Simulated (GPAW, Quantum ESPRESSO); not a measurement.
# TiAg (P4/mmm): the Ti K absorption edge, part 3 of 4

Aim: the Ti K edge of TiAg (P4/mmm) by two routes, a Lanczos recursion (XSpectra) and a sum over empty bands (GPAW), to see which features are robust.

Quantum ESPRESSO 7.5 and GPAW 26.7.0; core-hole supercells, plane-wave PAW LDA.

So far. Step 8 (Spectrum with XCH, Ti atom 2 (Quantum ESPRESSO)): The total-energy difference is 4970.99 eV. One term is added: -22.68 eV, since the hole is spin-paired here and a spin-polarised one costs that much less in the free atom (computed apart). The photon energy is then 4948.31 eV. The tabulated edge of the element is 4966 eV. The functional leaves an error in such absolute values: in the free atom LDA prices this hole 13.2 eV below PBE (computed apart), and PBE is itself good to a few eV.

**9. Another broadening**

Level of this step: X-ray absorption near-edge structure, plane-wave PAW LDA, one-electron final states by a Lanczos continued fraction (Quantum ESPRESSO).

The final state's lifetime shortens with energy, so measured features broaden above the edge; the saved Lanczos coefficients are redrawn with a width that grows.

xspectra_plot.in reads:

```
&input_xspectra
   calculation='xanes_dipole', edge='K'
   prefix='x', outdir='tmp', xiabs=2, xe0=10.2777
   xonly_plot=.true., x_save_file='xanes.sav'
   xniter=3000, xcheck_conv=20, xerror=0.005
   xcoordcrys=.false., xepsilon(1)=1, xepsilon(2)=0, xepsilon(3)=0
/
&plot
   xnepoint=352, xemin=-10, xemax=45, terminator=.true., cut_occ_states=.true.
   gamma_mode='variable', gamma_energy(1)=4, gamma_energy(2)=25, gamma_value(1)=0.47, gamma_value(2)=4
/
&pseudos
   filecore='../Ti.wfc'
/
&cut_occ
   cut_desmooth=0.1, cut_stepl=0.05, cut_stepu=0.05, cut_ierror=1e-5
/
6 6 6 0 0 0
```

On the command line:

```bash
OMP_NUM_THREADS=1 xspectra.x -in xspectra_plot.in > xspectra_plot.out
```

Numbers of over 12 decimals in the logs are rounded to 6 here.

Log:

```text
     [... banner and references ...]
Reading input_file
     -------------------------------------------------------------------------

     calculation: xanes_dipole

     xonly_plot: TRUE
        => only the spectrum plot

     main plot parameters:
        cut_occ_states: TRUE
        gamma_mode:  variable
        -> first, constant up to point ( 4.00, 0.47) [eV]
        -> then, linear up to point (25.00, 4.00) [eV]
        -> finally, constant up to xemax
        xemin [eV]: -10.00
        xemax [eV]:  45.00
        xnepoint:  352
[...]
xemin [eV]: -10.00
        xemax [eV]:  45.00
        xnepoint:  352
        energy-dependent broadening parameter:
         -> first, constant up to point ( 4.00, 0.47) [eV]
         -> then, linear up to point (25.00, 4.00) [eV]
         -> finally, constant up to xemax
        Core level energy [eV]:  -4966.
         (from electron binding energy of neutral atoms in X-ray data booklet)

     Cross-section successfully written in xanes.dat

     -------------------------------------------------------------------------
                                END JOB XSpectra
     -------------------------------------------------------------------------
[key lines of the parts left out:]
Fermi level [eV]:  10.6372
```

It took 5 s on 1 MPI rank of Arm Neoverse V1, shared host; peak memory 0.05 GiB.

With a Lorentzian half width 0.47 eV up to 4 eV, rising linearly to 4 eV at 25 eV, the maxima are 0.3 eV (0.43), 3.9 eV (0.60), 12.7 eV (1.41) and 18.2 eV (1.37).

**10. Quadrupole spectrum with XCH, Ti atom 2 (Quantum ESPRESSO)**

Pre-edge features of transition metals can come from s→d transitions, which the dipole operator misses, so the quadrupole term is computed on the same field.

Changed against the first core-hole run: operator from dipole to quadrupole.

xspectra.in reads:

```
&input_xspectra
   calculation='xanes_quadrupole', edge='K'
   prefix='x', outdir='tmp', xiabs=2, xe0=10.2777
   xonly_plot=.false., x_save_file='xanes.sav'
   xniter=3000, xcheck_conv=20, xerror=0.005
   xcoordcrys=.false., xepsilon(1)=1, xepsilon(2)=0, xepsilon(3)=0
   xkvec(1)=0, xkvec(2)=1, xkvec(3)=0
/
&plot
   xnepoint=192, xemin=-8, xemax=22, terminator=.true., cut_occ_states=.true.
   xgamma=0.47
/
&pseudos
   filecore='../Ti.wfc'
/
&cut_occ
   cut_desmooth=0.1, cut_stepl=0.05, cut_stepu=0.05, cut_ierror=1e-5
/
6 6 6 0 0 0
```

On the command line:

```bash
OMP_NUM_THREADS=1 mpirun --oversubscribe --bind-to none -np 4 xspectra.x -nk 4 -in xspectra.in > xspectra.out
```

Log:

```text
     [... banner and references ...]
Reading input_file

     calculation: xanes_qyadrupole

     xepsilon  [cartesian coordinates]:   1.000000   0.000000   0.000000

     xonly_plot: FALSE
        => complete calculation: Lanczos + spectrum plot

     filecore (core-wavefunction file): ../Ti.wfc

     main plot parameters:
        cut_occ_states: TRUE
        gamma_mode:  constant
        -> using xgamma [eV]:  0.47
        xemin [eV]:  -8.00
        xemax [eV]:  22.00
        xnepoint:  192
        xe0 [eV]:  10.277700 (energy zero read in input file)

[...]
Results of STEP 1 successfully written in x_save_file
     x_save_file name:
     ->  xanes.sav
     x_save_file version:  2

     ... End STEP 1 ...

     ... Begin STEP 2 ...

     The spectrum is calculated using the following parameters:
        xe0 [eV]:   10.2777
        the occupied states are elimintate from the spectrum
        xemin [eV]:  -8.00
        xemax [eV]:  22.00
        xnepoint:  192
        constant broadening parameter [eV]:    0.470
        Core level energy [eV]:  -4966.
         (from electron binding energy of neutral atoms in X-ray data booklet)

     Cross-section successfully written in xanes.dat

     ... End STEP 2 ...

                                END JOB XSpectra
```

The job ended after 3.2 min (4 MPI ranks; peak memory 0.15 GiB).

Dipole and quadrupole parts on one scale (eps x, k y):

| E (eV) | dipole | quadrupole × 20 |
| --- | --- | --- |
| -3.0 | 0.03 | 0.01 |
| -2.0 | 0.05 | 0.01 |
| -1.0 | 0.08 | 0.02 |
| 0.0 | 0.30 | 0.09 |
| 1.0 | 0.35 | 0.27 |
| 2.0 | 0.43 | 0.23 |
| 3.0 | 0.46 | 0.07 |
| 4.0 | 0.54 | 0.03 |
| 5.0 | 0.50 | 0.02 |
| 6.0 | 0.46 | 0.01 |
| 7.0 | 0.64 | 0.01 |
| 8.0 | 0.76 | 0.02 |
| 9.0 | 1.04 | 0.03 |
| 10.0 | 1.14 | 0.04 |
| 11.0 | 1.35 | 0.04 |
| 12.0 | 1.57 | 0.03 |
| 13.0 | 1.54 | 0.03 |
| 14.0 | 1.38 | 0.02 |
| 15.0 | 1.27 | 0.02 |
| 16.0 | 1.05 | 0.02 |
| 17.0 | 1.17 | 0.02 |
| 18.0 | 1.58 | 0.02 |
| 19.0 | 1.77 | 0.01 |
| 20.0 | 1.39 | 0.01 |
| 21.0 | 1.00 | 0.01 |
| 22.0 | 1.25 | 0.02 |

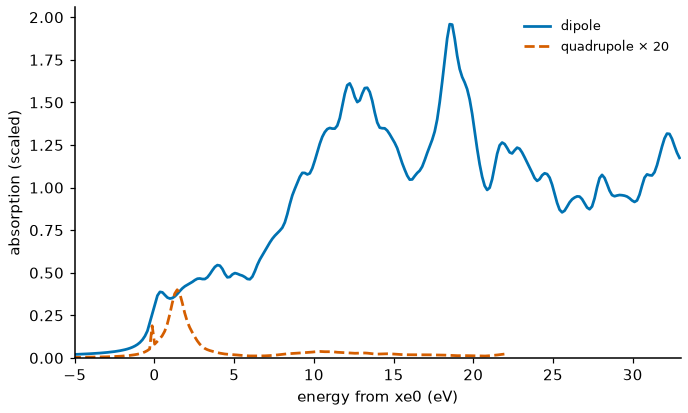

Dipole spectrum and the quadrupole part, magnified.

**11. The field without a hole (GPAW)**

The second program starts from its own ground state, on the same cell and functional.

scf.py reads:

```python
import numpy as np
from ase import Atoms
from ase.parallel import parprint, paropen
from gpaw import GPAW, PW, FermiDirac, Mixer, MixerDif, setup_paths
from gpaw.test import gen
setup_paths.insert(0, '.')
gen('Ti', name='nch1s', xcname='LDA', corehole=(1, 0, 0), write_xml=True)
from gpaw.mpi import world
world.barrier()

atoms = Atoms('AgTi',
    cell=[[2.902, 0, 0],
     [0, 2.902, 0],
     [0, 0, 4.077]],
    scaled_positions=[[0, 0, 0],
     [0.5, 0.5, 0.5]],
    pbc=True)
atoms.calc = calc = GPAW(legacy_gpaw=True, mode=PW(500), xc='LDA', setups={1: 'nch1s'},
    kpts={'size': (9, 9, 6), 'gamma': True}, occupations=FermiDirac(0.05),
    charge=0, mixer=Mixer(0.1, 5, 50), maxiter=150,
    convergence={'density': 0.0001}, txt='scf.txt')
energy = atoms.get_potential_energy() + calc.get_reference_energy()
ef = calc.get_fermi_level()
out = dict(energy=energy, fermi=ef, forces=atoms.get_forces().tolist())
parprint(f'all-electron energy {energy:.4f} eV, Fermi level {ef:.4f} eV')
ev = np.array([[calc.get_eigenvalues(k, s) for k in range(len(calc.get_ibz_k_points()))] for s in range(calc.get_number_of_spins())])
out['homo'], out['lumo'], out['counts'] = ev[ev < ef].max(), ev[ev > ef].min(), sorted(set((ev < ef).sum((0, 2)).tolist()))
out['filled'] = (ev[:, 0] < ef).sum(1).tolist()
import json
with paropen('out.json', 'w') as f:
    json.dump(out, f)
```

On the command line:

```bash
OMP_NUM_THREADS=1 mpirun -n 4 gpaw python scf.py
```

Log:

```text
Input parameters:
  convergence: {density: 0.0001}
  kpts: {gamma: True,
         size: (9, 9, 6)}
  maxiter: 150
  mixer: {backend: pulay,
          beta: 0.1,
          method: separate,
          nmaxold: 5,
          weight: 50}
  mode: {ecut: 500.0,
         name: pw}
  occupations: {fixmagmom: False,
                name: fermi-dirac,
                width: 0.05}
  setups: {1: nch1s}

Initialize ...

[...]
4s(2) :    -0.168799     0.990650
3p(6) :    -1.425558     0.436626
4p(0) :    -0.056429     0.981035
3d(2) :    -0.164024     0.588737
*d    :     0.835976
--------------------------------

Diagonalizing with gridspacing h=0.050

state   all-electron     PAW
-------------------------------
3s:      -2.287902    -2.288205
3p:      -1.425558    -1.426242
3d:      -0.164024    -0.164519
*f:                    0.065395
-------------------------------
all-electron energy -167649.7164 eV, Fermi level 8.2519 eV
[key lines of the parts left out:]
Converged after 15 iterations.
Dipole moment: (-0.000000, -0.000000, -0.000000) |e|*Ang
Free energy:    -11.247198
Fermi level: 8.25188
```

The mesh shows no gap, so the system is treated as a metal and the core electron is put at the Fermi level (neutral cell).

**12. Spectrum without a core hole, Ti atom 2 (GPAW)**

Without a hole the spectrum is the empty density of states of the right symmetry on the absorber, weighted by matrix elements. It needs only the small cell and serves as the baseline. The data set with a hole of occupation 0 only carries the core orbital.

xas.py reads:

```python
import numpy as np
from ase import Atoms
from ase.parallel import parprint, paropen
from gpaw import GPAW, PW, FermiDirac, Mixer, MixerDif, setup_paths
from gpaw.test import gen
setup_paths.insert(0, '.')
gen('Ti', name='nch1s', xcname='LDA', corehole=(1, 0, 0), write_xml=True)
from gpaw.mpi import world
world.barrier()

atoms = Atoms('AgTi',
    cell=[[2.902, 0, 0],
     [0, 2.902, 0],
     [0, 0, 4.077]],
    scaled_positions=[[0, 0, 0],
     [0.5, 0.5, 0.5]],
    pbc=True)
atoms.calc = calc = GPAW(legacy_gpaw=True, mode=PW(500), xc='LDA', setups={1: 'nch1s'},
    kpts={'size': (12, 12, 8), 'gamma': True}, occupations=FermiDirac(0.1),
    charge=0, mixer=Mixer(0.1, 5, 50), maxiter=150,
    convergence={'density': 0.0001}, txt='scf.txt')
energy = atoms.get_potential_energy() + calc.get_reference_energy()
ef = calc.get_fermi_level()
out = dict(energy=energy, fermi=ef, forces=atoms.get_forces().tolist())
parprint(f'all-electron energy {energy:.4f} eV, Fermi level {ef:.4f} eV')
ev = np.array([[calc.get_eigenvalues(k, s) for k in range(len(calc.get_ibz_k_points()))] for s in range(calc.get_number_of_spins())])
out['homo'], out['lumo'], out['counts'] = ev[ev < ef].max(), ev[ev > ef].min(), sorted(set((ev < ef).sum((0, 2)).tolist()))
out['filled'] = (ev[:, 0] < ef).sum(1).tolist()

from ase.units import Ha
from gpaw.xas import dipole_matrix_elements
nb = int(calc.get_number_of_electrons() / 2) + 29
top = nb
nscf = calc.fixed_density(kpts={'size': (11, 11, 8), 'gamma': True},
    convergence={'eigenstates': 1.0}, txt='nscf.txt')
nscf.diagonalize_full_hamiltonian(nbands=nb)
cell = atoms.cell.array
ops = [cell.T @ U.T @ np.linalg.inv(cell.T) for U in nscf.wfs.kd.symmetry.op_scc]
E = np.arange(-25, 34, 0.1)
fwhm = np.interp(E, [4, 25], [0.94, 3.5])
Y, X, zero, highest = 0, 0, 1e9, 1e9
for spin in range(nscf.get_number_of_spins()):
    wfs = nscf.wfs
    A = dipole_matrix_elements(wfs.setups[1])
    eps = np.zeros((wfs.kd.nibzkpts, nb))
    d = np.zeros((3, A.shape[1], wfs.kd.nibzkpts, nb), complex)
    for kpt in wfs.kpt_u:
        if kpt.s == spin and 1 in kpt.P_ani:
            eps[kpt.k] = kpt.eps_n * Ha
            d[:, :, kpt.k] = (kpt.weight * wfs.nspins / 2) ** 0.5 * np.inner(A, kpt.P_ani[1])
    world.sum(eps)
    world.sum(d)
    T = np.einsum('amkn,bmkn->abkn', d, d.conj()).real
    T = sum(np.einsum('ai,ijkn,bj->abkn', R, T, R) for R in ops) / len(ops)
    empty = eps > ef
    zero, highest = min(zero, eps[empty].min()), min(highest, eps[:, top - 1].min())
    lines = [(eps, T, empty)] if spin == 0 else lines + [(eps, T, empty)]
for eps, T, empty in lines:
    f = np.einsum('aakn->akn', T).reshape(3, -1)
    x = eps.ravel() - zero
    w = np.interp(x, E, fwhm) / 2.35482
    g = np.exp(-0.5 * ((E[:, None] - x) / w) ** 2) / (w * (2 * np.pi) ** 0.5)
    Y = Y + (f * empty.ravel()) @ g.T
    X = X + (f * ~empty.ravel()) @ g.T
out.update(E=E.round(2).tolist(), xas=Y.tolist(), xes=X.tolist(), zero=zero, valid=highest - zero, nk=len(eps), nb=nb)
for i in range(0, len(E), 10):
    parprint(f'{E[i]:7.2f}', *(f'{v:10.3e}' for v in Y[:, i]))
import json
with paropen('out.json', 'w') as f:
    json.dump(out, f)
```

On the command line:

```bash
OMP_NUM_THREADS=1 mpirun -n 4 gpaw python xas.py
```

Log:

```text
Input parameters:
  convergence: {density: 0.0001}
  kpts: {gamma: True,
         size: (12, 12, 8)}
  maxiter: 150
  mixer: {backend: pulay,
          beta: 0.1,
          method: separate,
          nmaxold: 5,
          weight: 50}
  mode: {ecut: 500.0,
         name: pw}
  occupations: {fixmagmom: False,
                name: fermi-dirac,
                width: 0.1}
  setups: {1: nch1s}

Initialize ...

[...]
*d    :     0.835976
--------------------------------

Diagonalizing with gridspacing h=0.050

state   all-electron     PAW
-------------------------------
3s:      -2.287902    -2.288205
3p:      -1.425558    -1.426242
3d:      -0.164024    -0.164519
*f:                    0.065395
-------------------------------
all-electron energy -167649.7142 eV, Fermi level 8.2971 eV
[...]
32.00  4.427e-07  4.427e-07  4.252e-07
  33.00  4.782e-07  4.782e-07  4.748e-07
[key lines of the parts left out:]
Converged after 12 iterations.
Dipole moment: (-0.000000, -0.000000, -0.000000) |e|*Ang
Free energy:    -11.281996
Fermi level: 8.29714
```

The Ti K spectrum, Ti atom 2, no core hole (energy from the lowest empty level; intensity scaled to a mean of 1 over the first 20 eV; polarised curves are means over the symmetry-equivalent atoms):

| E (eV) | isotropic | ε ⊥ c | ε ∥ c |
| --- | --- | --- | --- |
| -2.0 | 0.00 | 0.00 | 0.00 |
| -0.5 | 0.13 | 0.19 | 0.03 |
| 1.0 | 0.52 | 0.60 | 0.35 |
| 2.5 | 0.64 | 0.73 | 0.45 |
| 4.0 | 0.63 | 0.49 | 0.91 |
| 5.5 | 0.48 | 0.45 | 0.54 |
| 7.0 | 0.67 | 0.67 | 0.67 |
| 8.5 | 0.94 | 0.91 | 1.00 |
| 10.0 | 1.24 | 1.22 | 1.26 |
| 11.5 | 1.47 | 1.46 | 1.49 |
| 13.0 | 1.49 | 1.44 | 1.59 |
| 14.5 | 1.21 | 1.21 | 1.22 |
| 16.0 | 1.00 | 1.01 | 0.98 |
| 17.5 | 1.28 | 1.26 | 1.31 |
| 19.0 | 1.40 | 1.37 | 1.45 |
| 20.5 | 0.99 | 0.98 | 1.03 |
| 22.0 | 0.88 | 0.89 | 0.86 |
| 23.5 | 0.86 | 0.89 | 0.81 |
| 25.0 | 0.77 | 0.79 | 0.74 |
| 26.5 | 0.74 | 0.74 | 0.73 |
| 28.0 | 0.73 | 0.73 | 0.74 |
| 29.5 | 0.74 | 0.75 | 0.72 |
| 31.0 | 0.78 | 0.80 | 0.75 |

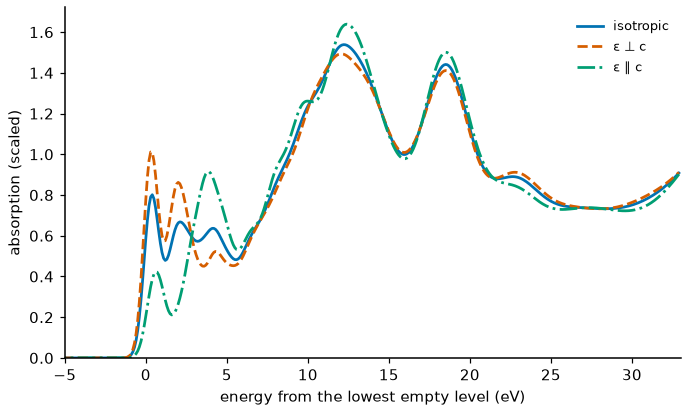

The Ti K edge, Ti atom 2, no core hole: main maxima at 0.4, 12.2 and 18.5 eV.

Main maxima below 30 eV (height): 0.4 eV (0.80), 2.1 eV (0.67), 4.2 eV (0.64), 12.2 eV (1.54) and 18.5 eV (1.44). 

The same matrix elements for filled bands give the Ti K emission of Ti atom 2 (ground-state approximation; energy from the lowest empty level, largest value 1):

| E (eV) | emission |
| --- | --- |
| -24.0 | 0.00 |
| -22.5 | 0.00 |
| -21.0 | 0.00 |
| -19.5 | 0.00 |
| -18.0 | 0.00 |
| -16.5 | 0.00 |
| -15.0 | 0.00 |
| -13.5 | 0.00 |
| -12.0 | 0.00 |
| -10.5 | 0.00 |
| -9.0 | 0.00 |
| -7.5 | 0.01 |
| -6.0 | 0.51 |
| -4.5 | 0.70 |
| -3.0 | 0.35 |
| -1.5 | 0.71 |
| 0.0 | 0.67 |
| 1.5 | 0.00 |
| 3.0 | 0.00 |

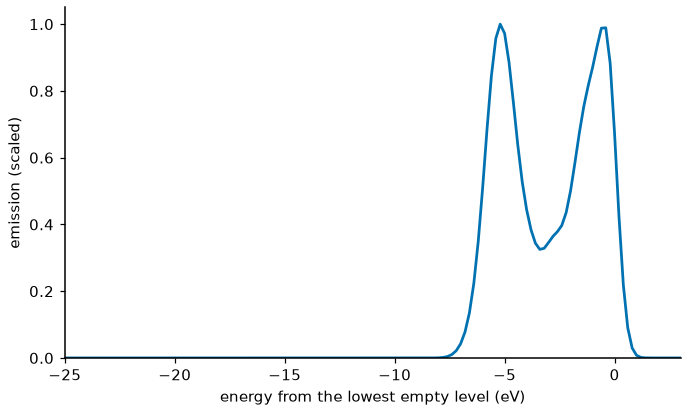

X-ray emission from the filled bands.

Emission maxima: -5.2 eV (1.00) and -0.4 eV (0.99).

**13. Supercell without a hole, the energy reference (GPAW)**

Total energies of two programs can't be mixed, so the cell and mesh of GPAW's hole run get a reference energy of their own.

scf.py: that of step 11 with these lines changed.

```diff
@@ -10,11 +10,17 @@
 
-atoms = Atoms('AgTi',
-    cell=[[2.902, 0, 0],
-     [0, 2.902, 0],
-     [0, 0, 4.077]],
+atoms = Atoms('Ag4Ti4',
+    cell=[[2.902, 2.902, 4.077],
+     [-2.902, 2.902, -4.077],
+     [-2.902, 2.902, 4.077]],
     scaled_positions=[[0, 0, 0],
-     [0.5, 0.5, 0.5]],
+     [0.5, 0.5, 0],
+     [0, 0.5, 0.5],
+     [0.5, 0, 0.5],
+     [0.5, 0, 0],
+     [0, 0.5, 0],
+     [0.5, 0.5, 0.5],
+     [0, 0, 0.5]],
     pbc=True)
-atoms.calc = calc = GPAW(legacy_gpaw=True, mode=PW(500), xc='LDA', setups={1: 'nch1s'},
-    kpts={'size': (9, 9, 6), 'gamma': True}, occupations=FermiDirac(0.05),
+atoms.calc = calc = GPAW(legacy_gpaw=True, mode=PW(500), xc='LDA', setups={4: 'nch1s'},
+    kpts={'size': (6, 6, 6), 'gamma': True}, occupations=FermiDirac(0.1),
     charge=0, mixer=Mixer(0.1, 5, 50), maxiter=150,
```

On the command line:

```bash
OMP_NUM_THREADS=1 mpirun -n 4 gpaw python scf.py
```

Log:

```text
Input parameters:
  convergence: {density: 0.0001}
  kpts: {gamma: True,
         size: (6, 6, 6)}
  maxiter: 150
  mixer: {backend: pulay,
          beta: 0.1,
          method: separate,
          nmaxold: 5,
          weight: 50}
  mode: {ecut: 500.0,
         name: pw}
  occupations: {fixmagmom: False,
                name: fermi-dirac,
                width: 0.1}
  setups: {4: nch1s}

Initialize ...

[...]
4s(2) :    -0.168799     0.990650
3p(6) :    -1.425558     0.436626
4p(0) :    -0.056429     0.981035
3d(2) :    -0.164024     0.588737
*d    :     0.835976
--------------------------------

Diagonalizing with gridspacing h=0.050

state   all-electron     PAW
-------------------------------
3s:      -2.287902    -2.288205
3p:      -1.425558    -1.426242
3d:      -0.164024    -0.164519
*f:                    0.065395
-------------------------------
all-electron energy -670598.8536 eV, Fermi level 8.2989 eV
[key lines of the parts left out:]
Converged after 18 iterations.
Dipole moment: (-0.000000, -0.000000, -0.000000) |e|*Ang
Free energy:    -45.126132
Fermi level: 8.29892
```

Reference energy: -670598.854 eV with the cores included.

(Part 3 of 4 ends here.)

[Banner, clock and machine lines of the logs are left out without a mark of their own.]

[Logs are printed without paths, hosts, clocks, repeated set-up lines and the standing remarks that a program may print on its own settings, such as how far it seeks lower states.]

[Hosts, paths, dates, database ids (printed as entryN), source tags and the programs' standing remarks are cut or masked in the printed files.]

[Lists of maxima count a maximum above −3 eV only where it reaches 4 % of the highest in the window and stands out from its surroundings by 2 % of it (1.5 % where it reaches 55 %); shoulders and weaker maxima are passed over, and of the rest the first, up to two pre-edge ones and the few strongest are named.]
